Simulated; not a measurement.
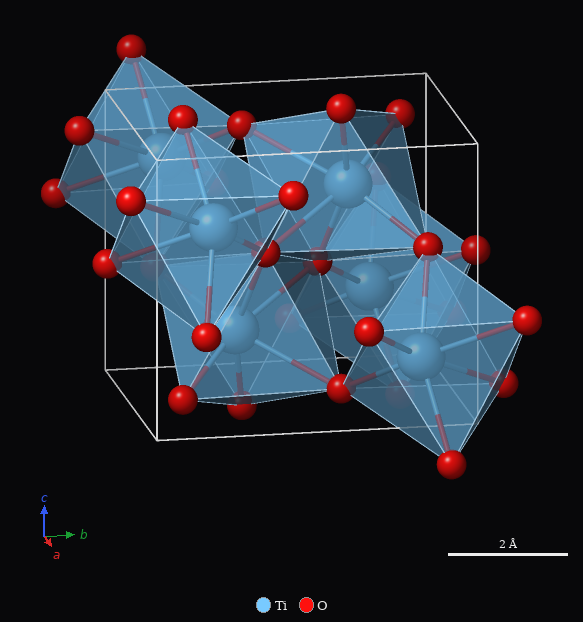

The input geometry (polyhedral view of the cell of the calculation, seen slightly off an axis; polyhedra are completed across the faces of the cell).

**TiO₂: field-gradient calculation**

- system: TiO₂ (Pbcn, 12 atoms in the cell)
- method: DFT, r2SCAN, plane-wave PAW, default files, scalar-relativistic, no spin polarisation

It belongs to a series of runs on one base structure; here: functional r2SCAN at the relaxed positions.

### Input
```yaml
crystal:
  lattice:
    - [4.54534955, 0.0, 0.0]
    - [0.0, 5.51961944, 0.0]
    - [0.0, 0.0, 4.90919686]
  atoms:
    - { symbol: Ti, position: [0.5, 0.6763286324, 0.75] }
    - { symbol: Ti, position: [0.0, 0.8236713676, 0.25] }
    - { symbol: Ti, position: [0.5, 0.3236713676, 0.25] }
    - { symbol: Ti, position: [0.0, 0.1763286324, 0.75] }
    - { symbol: O, position: [0.7294914472, 0.617900572, 0.0804523314] }
    - { symbol: O, position: [0.2294914472, 0.882099428, 0.9195476686] }
    - { symbol: O, position: [0.7705085528, 0.882099428, 0.5804523314] }
    - { symbol: O, position: [0.2705085528, 0.617900572, 0.4195476686] }
    - { symbol: O, position: [0.7294914472, 0.382099428, 0.5804523314] }
    - { symbol: O, position: [0.2294914472, 0.117900572, 0.4195476686] }
    - { symbol: O, position: [0.7705085528, 0.117900572, 0.0804523314] }
    - { symbol: O, position: [0.2705085528, 0.382099428, 0.9195476686] }
kpoints:
  mp_grid: { grid: [6, 5, 6] }
scf:
  occupations: { method: fermi_dirac, width: 0.01 }
hamiltonian:
  xc: r2scan
  pseudopotentials: { kind: paw }
output:
  forces: true
  stress: true
  populations: true
  efg:
    quadrupole_moments_barn: { Ti: 0.247, O: -0.02558 }
    contact_densities: true
```

Run as:
```bash
dft run input.yaml --threads 1 --pin off --max-ram 3072MiB --backend cpu --events-out ev --progress --plain --runs-dir out
```

### Output
```
Engine: dft, aarch64-unknown-linux-gnu
Pseudopotentials: kind: paw
Pseudopotential: Ti, paw, valence charge 12, recommended cutoff 500 eV (meta_gga), Ti.paw
Pseudopotential: O, paw, valence charge 6, recommended cutoff 500 eV (meta_gga), O.paw
Functional definition: r2SCAN
  parameter k0 = 0.174
  parameter k1 = 0.065
  parameter a1 = 4.9479
  exchange = r2scan_x(k0 = k0, k1 = k1, a1 = a1)
  correlation = r2scan_c
Crystal: 12 atoms, lattice volume = 123.165 Å³
Basis set: ecut = 500 eV, 3117 PW (Γ), exchange–correlation on 144×180×144 points (64 copies of the dense FFT grid, shifted against one another)
Bands: 60, of which v1, the nominal top of the filled ones, is band 48 counted from 1 (47 counted from 0)
Symmetry: 8 space group operations
Space group: Pbcn (ITA 60), of the structure as read, at distance tolerance 5.0e-5 Å
k-points: 48 of 180
Non-local potential: Ti, projectors of the file, l = 0: 3, l = 1: 2, l = 2: 3, l = 3: 1
Non-local potential: O, projectors of the file, l = 0: 2, l = 1: 2, l = 2: 1
PAW form: soft (Blöchl's): semilocal exchange-correlation on the pseudo side does not see the compensation charge
PAW frozen core: Ti, regenerated for the run's functional (the file was generated under x = pbe(κ = 0.804, μ = 0.2195149727645171), c = pbe(β = 0.06672455060314922))
PAW frozen core: O, regenerated for the run's functional (the file was generated under x = pbe(κ = 0.804, μ = 0.2195149727645171), c = pbe(β = 0.06672455060314922))
PAW one-centre angular grid: Ti, 590 points (default); XC on 160 Gauss nodes
PAW one-centre angular grid: O, 302 points (default); XC on 160 Gauss nodes
Initial density: superposition of atomic densities (neutral atoms: chi_scale 0, normalization atom), corrected by the library's trained network
Initial wavefunctions: pseudopotential atomic-orbital guess
Functional: x = r2scan, c = r2scan; τ floored in thin density (d = 2e-4 eV/Å³)
SCF iter   1: F=—  HF=-14585.202380 eV  |F-HF|=—  |Δ(HF+E_count)|=         —  Δρ=2.78e-2  dr2=1.11e0  dr2_τ=7.73e-1  ethr=1.77e-3  ⟨swp⟩=5.1  Hψ=10674  notcnv=0
preconditioner: auto → Resta (q_TF=auto, 2.617 Å⁻¹)  ε∞=7.3  [insulator: Δε(μ)=3.507 eV  Ē_g=10.662 eV  σ=0.010 eV  W_gap=1.00  n_scr=34 (ndim 8)  ℏωp=26.8 eV  f_vac=0.015  D(μ)=0.00/eV (n_scr^D=0)  ε∞_Penn≈7.3]
SCF iter   2: F=—  HF=-14585.244508 eV  |F-HF|=—  |Δ(HF+E_count)|=   4.21e-2  Δρ=1.28e-2  dr2=9.82e-2  dr2_τ=5.84e-2  ethr=1.16e-3  ⟨swp⟩=3.0  Hψ=5885  notcnv=0  defer=307
SCF iter   3: F=—  HF=-14585.232843 eV  |F-HF|=—  |Δ(HF+E_count)|=   1.17e-2  Δρ=4.26e-3  dr2=1.27e-2  dr2_τ=1.14e-3  ethr=1.02e-4  ⟨swp⟩=2.0  Hψ=4379  notcnv=0  defer=307
SCF iter   4: F=—  HF=-14585.232659 eV  |F-HF|=—  |Δ(HF+E_count)|=   1.84e-4  Δρ=1.25e-3  dr2=1.02e-3  dr2_τ=2.21e-4  ethr=1.32e-5  ⟨swp⟩=2.0  Hψ=3994  notcnv=0  defer=307
SCF iter   5: F=—  HF=-14585.232763 eV  |F-HF|=—  |Δ(HF+E_count)|=   1.04e-4  Δρ=1.89e-4  dr2=5.19e-5  dr2_τ=3.04e-6  ethr=1.07e-6  ⟨swp⟩=2.0  Hψ=3994  notcnv=0  defer=307
SCF iter   6: F=—  HF=-14585.232766 eV  |F-HF|=—  |Δ(HF+E_count)|=   3.03e-6  Δρ=4.08e-5  dr2=2.97e-6  dr2_τ=1.17e-7  ethr=5.41e-8  ⟨swp⟩=2.1  Hψ=4470  notcnv=0  defer=307
SCF iter   7: F=—  HF=-14585.232767 eV  |F-HF|=—  |Δ(HF+E_count)|=   1.91e-7  Δρ=1.38e-5  dr2=2.76e-7  dr2_τ=1.37e-8  ethr=3.10e-9  ⟨swp⟩=2.0  Hψ=3715  notcnv=0  defer=307
SCF iter   8: F=-14585.232767 eV  HF=-14585.232767 eV  |F-HF|=9.00e-9  |Δ(HF+E_count)|=   3.36e-9  Δρ=3.45e-6  dr2=1.42e-8  dr2_τ=8.54e-10  ethr=1.04e-10  ⟨swp⟩=9.9  Hψ=11276  notcnv=0
SCF 1 converged in 8 iterations: F = -14585.232767 eV  dr2 = 1.42e-8
  greatest PAW one-centre occupation: 1.000 electrons in one spin orbital (limit 2), on the Ti atom at site 3 (counted from 0), in its partial waves of l = 0
SCF converged after 8 iterations
Free energy (F): -14585.232767 eV
Harris-Foulkes:  -14585.232767 eV  (|F-HF|=9.00e-9)
Internal energy: -14585.232767 eV  (E = F + TS)
E sigma→0 (E₀):  -14585.232767 eV
Fermi energy:    10.137821 eV
--- Per-component energies (eV) ---
  E_band       = -853.343427
  E_kinetic    = 2501.993254
  E_local      = -5967.876839  (includes V_loc(G=0)·N_el)
  E_nonlocal   = 384.736747
  E_hartree    = 2259.710750
  E_xc         = -965.618794
  E_vxc        = -1386.146200  (∫ρ·V_xc dr)
  E_paw        = -5495.172846  (= ΣΔE_a)
  E_vpaw       = -996.636718  (= ΣTr[D̂ρ^β])
  E_aug_tail   = 0.008461  (compensation charges beyond the density's cutoff)
  E_vtau       = 91.157070  (kinetic-family band-sum trace: ∫τ·v_τ [+ j·A + Jᵃ·Aᵃ] dr)
  E_ewald      = -7301.744144
  E_core_change = -1.269356  (= ΣΔE_core)
  E_smearing   = -0.000000  (= −TS)
  E_closure    = 0.000000  (closes the sum)
  Σ components = -14585.232767   (vs F -14585.232767, Δ=0.00e0)
--- Forces (eV/Å), atoms counted from 1 ---
  atom   1  Ti    -0.00000000    -0.02134633     0.00000000
  atom   2  Ti    -0.00000000     0.02134633    -0.00000000
  atom   3  Ti    -0.00000000     0.02134633    -0.00000000
  atom   4  Ti    -0.00000000    -0.02134633     0.00000000
  atom   5  O     -0.02917175     0.01827540    -0.00196936
  atom   6  O     -0.02917175    -0.01827540     0.00196936
  atom   7  O      0.02917175    -0.01827540    -0.00196936
  atom   8  O      0.02917175     0.01827540     0.00196936
  atom   9  O     -0.02917175    -0.01827540    -0.00196936
  atom  10  O     -0.02917175     0.01827540     0.00196936
  atom  11  O      0.02917175     0.01827540    -0.00196936
  atom  12  O      0.02917175    -0.01827540     0.00196936
  max |Σ_I F_I| component: 2.43e-17 eV/Å
--- Stress (GPa, compression-positive) ---
       -0.855999       0.000000       0.000000
        0.000000      -0.835629       0.000000
        0.000000       0.000000      -1.686788
  P = ⅓ Tr σ = -1.1261 GPa (-11.261 kbar)
--- PAW observables at the nuclei: V_zz in 10²¹ V/m², potentials from the cell's mean, atoms counted from 1 ---
  atom   1  Ti V_zz =    +2.889159   η = 0.3959   by run symmetry: allowed   C_q = +17.2553 MHz
            electrostatic potential = -2526.316562 V   contact ρ = 56730.026644 e/Å³
  atom   2  Ti V_zz =    +2.889159   η = 0.3959   by run symmetry: allowed   C_q = +17.2553 MHz
            electrostatic potential = -2526.316562 V   contact ρ = 56730.026644 e/Å³
  atom   3  Ti V_zz =    +2.889159   η = 0.3959   by run symmetry: allowed   C_q = +17.2553 MHz
            electrostatic potential = -2526.316562 V   contact ρ = 56730.026644 e/Å³
  atom   4  Ti V_zz =    +2.889159   η = 0.3959   by run symmetry: allowed   C_q = +17.2553 MHz
            electrostatic potential = -2526.316562 V   contact ρ = 56730.026644 e/Å³
  atom   5  O  V_zz =    -2.983600   η = 0.5316   by run symmetry: allowed   C_q = +1.8454 MHz
            electrostatic potential = -625.075281 V   contact ρ = 2152.411846 e/Å³
  atom   6  O  V_zz =    -2.983600   η = 0.5316   by run symmetry: allowed   C_q = +1.8454 MHz
            electrostatic potential = -625.075281 V   contact ρ = 2152.411846 e/Å³
  atom   7  O  V_zz =    -2.983600   η = 0.5316   by run symmetry: allowed   C_q = +1.8454 MHz
            electrostatic potential = -625.075281 V   contact ρ = 2152.411846 e/Å³
  atom   8  O  V_zz =    -2.983600   η = 0.5316   by run symmetry: allowed   C_q = +1.8454 MHz
            electrostatic potential = -625.075281 V   contact ρ = 2152.411846 e/Å³
  atom   9  O  V_zz =    -2.983600   η = 0.5316   by run symmetry: allowed   C_q = +1.8454 MHz
            electrostatic potential = -625.075281 V   contact ρ = 2152.411846 e/Å³
  atom  10  O  V_zz =    -2.983600   η = 0.5316   by run symmetry: allowed   C_q = +1.8454 MHz
            electrostatic potential = -625.075281 V   contact ρ = 2152.411846 e/Å³
  atom  11  O  V_zz =    -2.983600   η = 0.5316   by run symmetry: allowed   C_q = +1.8454 MHz
            electrostatic potential = -625.075281 V   contact ρ = 2152.411846 e/Å³
  atom  12  O  V_zz =    -2.983600   η = 0.5316   by run symmetry: allowed   C_q = +1.8454 MHz
            electrostatic potential = -625.075281 V   contact ρ = 2152.411846 e/Å³
--- Band table (eV; the first three rows and the last of 48) ---
  k-point 0: bands = ["-49.9999", "-49.9769", "-49.9717", "-49.9654", "-25.3771", "-25.3012", "-25.2786", "-25.2015", "-25.1989", "-25.1928", "-25.1682", "-25.1499", "-25.1000", "-25.0904", "-25.0680", "-25.0653", "-10.1943", "-8.9967", "-8.8498", "-8.6345", "-8.6323", "-8.5761", "-8.4057", "-8.2936", "3.5388", "3.6933", "4.1158", "4.1585", "4.5984", "4.6612", "4.7944", "5.1267", "5.4257", "5.5216", "6.0976", "6.1214", "6.2636", "6.3703", "6.3850", "6.8549", "6.9678", "7.0430", "7.6986", "8.0684", "8.1259", "8.1669", "8.5840", "8.6260", "11.6969", "11.6995", "11.8362", "11.8731", "11.8890", "12.3081", "12.6065", "12.6982", "12.8437", "13.0811", "13.4749", "13.7361"]
  k-point 1: bands = ["-49.9976", "-49.9766", "-49.9721", "-49.9677", "-25.3591", "-25.3169", "-25.2672", "-25.2577", "-25.1720", "-25.1675", "-25.1492", "-25.1441", "-25.1053", "-25.1007", "-25.0825", "-25.0723", "-10.0965", "-8.9999", "-8.8835", "-8.7567", "-8.5259", "-8.5149", "-8.4876", "-8.3282", "3.6436", "3.9307", "4.1201", "4.1284", "4.1775", "4.7035", "4.9236", "5.0724", "5.4010", "5.5112", "5.9859", "6.2319", "6.2945", "6.5106", "6.5895", "6.5981", "6.9335", "7.4144", "7.5606", "7.7644", "7.9535", "8.2598", "8.4751", "8.5856", "11.7698", "11.8138", "11.8238", "11.8769", "12.0207", "12.2489", "12.6492", "12.6893", "12.9547", "13.1475", "13.4124", "13.7578"]
  k-point 2: bands = ["-49.9913", "-49.9756", "-49.9740", "-49.9730", "-25.3357", "-25.3101", "-25.3061", "-25.2385", "-25.1759", "-25.1400", "-25.1364", "-25.1353", "-25.1156", "-25.1115", "-25.1111", "-25.0831", "-9.8262", "-9.1186", "-8.9231", "-8.8584", "-8.5901", "-8.4453", "-8.4306", "-8.4204", "3.7771", "3.8007", "4.1851", "4.2358", "4.5080", "4.5882", "4.8455", "5.0112", "5.3123", "5.6617", "5.9141", "6.0310", "6.3777", "6.5293", "6.7105", "6.7358", "6.8247", "7.1347", "7.4673", "7.7505", "7.8652", "8.3009", "8.3703", "8.4550", "11.7201", "11.7525", "11.9526", "12.0029", "12.3488", "12.4319", "12.5949", "12.8235", "13.0502", "13.1962", "13.2907", "13.7026"]
  k-point 47: bands = ["-49.9784", "-49.9784", "-49.9784", "-49.9784", "-25.3273", "-25.3273", "-25.3273", "-25.3273", "-25.1340", "-25.1340", "-25.1340", "-25.1340", "-25.0904", "-25.0904", "-25.0904", "-25.0904", "-9.1193", "-9.1193", "-9.1193", "-9.1193", "-8.5509", "-8.5509", "-8.5509", "-8.5509", "4.1202", "4.1202", "4.1202", "4.1202", "4.6344", "4.6344", "4.6344", "4.6344", "5.8345", "5.8345", "5.8345", "5.8345", "6.7727", "6.7727", "6.7727", "6.7727", "7.3383", "7.3383", "7.3383", "7.3383", "7.8370", "7.8370", "7.8370", "7.8370", "12.0306", "12.0306", "12.0306", "12.0306", "12.5170", "12.5170", "12.5170", "12.5170", "12.9329", "12.9329", "12.9329", "12.9329"]
--- Löwdin populations: 12 sites ---
  site symbol       q [e]
     0     Ti     10.5491
     1     Ti     10.5491
     2     Ti     10.5491
     3     Ti     10.5491
     4      O      6.6847
     5      O      6.6847
     6      O      6.6847
     7      O      6.6847
     8      O      6.6847
     9      O      6.6847
    10      O      6.6847
    11      O      6.6847
  spilling = 0.003394 (of n_electrons = 96.000000)
```

### File populations.tsv
```
# site	symbol	l	j	q
# orbitals = lowdin
# n_electrons = 96.000000
# spilling = 0.003394
0	Ti	0_3S	-	1.929518
0	Ti	0_4S	-	0.433050
0	Ti	1_3P	-	5.985075
0	Ti	2_3D	-	2.201486
1	Ti	0_3S	-	1.929518
1	Ti	0_4S	-	0.433050
1	Ti	1_3P	-	5.985075
1	Ti	2_3D	-	2.201486
2	Ti	0_3S	-	1.929518
2	Ti	0_4S	-	0.433050
2	Ti	1_3P	-	5.985075
2	Ti	2_3D	-	2.201486
3	Ti	0_3S	-	1.929518
3	Ti	0_4S	-	0.433050
3	Ti	1_3P	-	5.985075
3	Ti	2_3D	-	2.201486
4	O	0_2S	-	1.761909
4	O	1_2P	-	4.922795
5	O	0_2S	-	1.761909
5	O	1_2P	-	4.922795
6	O	0_2S	-	1.761909
6	O	1_2P	-	4.922795
7	O	0_2S	-	1.761909
7	O	1_2P	-	4.922795
8	O	0_2S	-	1.761909
8	O	1_2P	-	4.922795
9	O	0_2S	-	1.761909
9	O	1_2P	-	4.922795
10	O	0_2S	-	1.761909
10	O	1_2P	-	4.922795
11	O	0_2S	-	1.761909
11	O	1_2P	-	4.922795
```

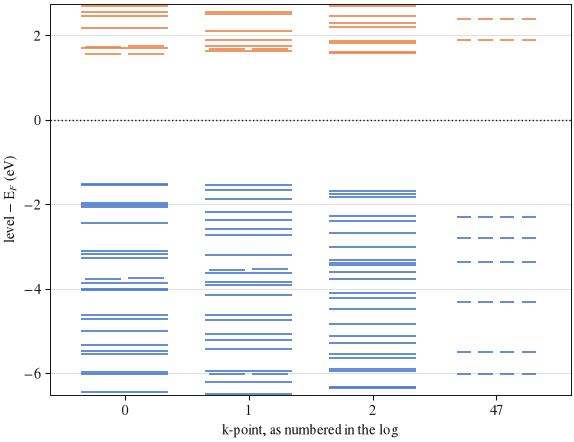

Kohn–Sham levels near the Fermi level (dotted) at the few k-points that the log prints; levels within 0.02 eV of each other stand side by side. Among these points the highest filled and lowest empty levels are 3.07 eV apart; the gap on the full mesh, 3.03 eV, has an edge at a point that isn't printed.

### Results in brief

| quantity | value |
| --- | --- |
| outcome | converged |
| space group (tolerance 0.01 Å) | Pbcn (60) |
| electrons treated | 96 |
| free energy | −14585.2328 eV |
| Fermi energy | 10.138 eV |
| gap on the k-point mesh | 3.03 eV |
| pressure | −1.13 GPa |
| field gradient V_zz (10²¹ V/m²) | Ti 2.89, Ti 2.89, Ti 2.89, Ti 2.89, O −2.98, O −2.98, O −2.98, O −2.98 (the first 8 of 12 sites) |
| largest force (length of the vector) | 0.034 eV/Å |
| hardware | 1 thread of Arm Neoverse N1, 54 GiB of memory available, shared host |
| wall time | 2.1 min |
| peak memory | 0.8 GiB |
